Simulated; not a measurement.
# AlAs (F-43m): how ε∞ follows the gap

The empty bands of AlAs (F-43m) are shifted up rigidly by Δ, and ε∞ is computed for each shift.

Cell: a, b, c = 4.003, 4.003, 4.003 Å (primitive vectors), 2 atoms.

Method: PBE, independent particles, k-mesh 8×8×8 with interpolation inside its cells, Gaussian parameter 0.1 eV.

Launch of the response step: `dft run input.yaml --threads 4 --pin off --max-ram 8192MiB --backend cpu --events-out ev --progress --plain --runs-dir out`. The series took 26 s in all, on 4 threads of Arm Neoverse V1, with other jobs on the host.

```
Δ (eV)     ε∞
  0.00      ?
  0.40  9.138
  0.80  8.523
  1.20  7.999
  1.60  7.546
  2.00  7.150
```

With one effective transition at E₀ and fixed dipole strength, ε∞ − 1 = A/(E₀ + Δ), so 1/(ε∞ − 1) is linear in Δ.

Working, on the rows shown:

| x = Δ (eV) | y = 1/(ε∞ − 1) |
| --- | --- |
| 0.4 | 0.12288 |
| 0.8 | 0.132926 |
| 1.2 | 0.142878 |
| 1.6 | 0.152765 |
| 2 | 0.162602 |

Means: x̄ = 1.2, ȳ = 0.14281. Σ(x − x̄)(y − ȳ) = 0.03971, Σ(x − x̄)² = 1.6. Slope = 0.03971 / 1.6 = 0.02482; intercept = ȳ − slope · x̄ = 0.11303. Turned back into ε∞, the line misses the rows shown by at most 0.0049.

**Question.** Fill in the last column of the withheld row.

**Answer.** At x = 0 the line gives y = 0.11303, that is 9.848. The run gave 9.870, so the extrapolation is off by 0.022, 0.8 % of the range in the table.

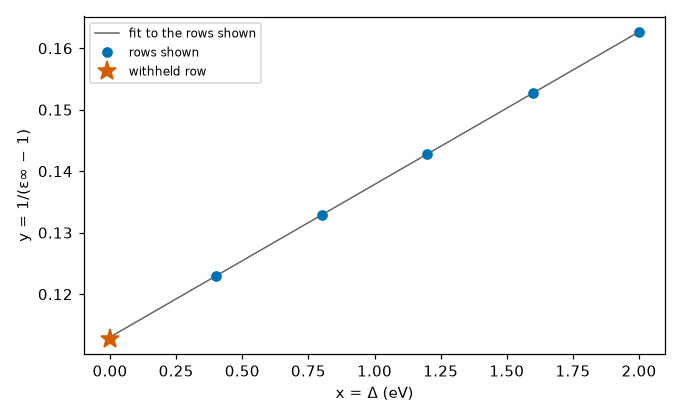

Refitted with all rows, the slope is 0.02492 and the intercept 0.11288. These give E₀ = intercept/slope = 4.5 eV, far above the least direct gap of 2.05 eV: most of the screening comes from transitions well over the edge. Over the first step ε∞ falls by 19 % per eV. Excitons are left out and so are local fields; PBE gaps are as a rule too small. Spin-orbit coupling is left out.

[Logs are printed without paths, hosts, clocks, repeated set-up lines and the standing remarks that a program may print on its own settings, such as how far it seeks lower states.]
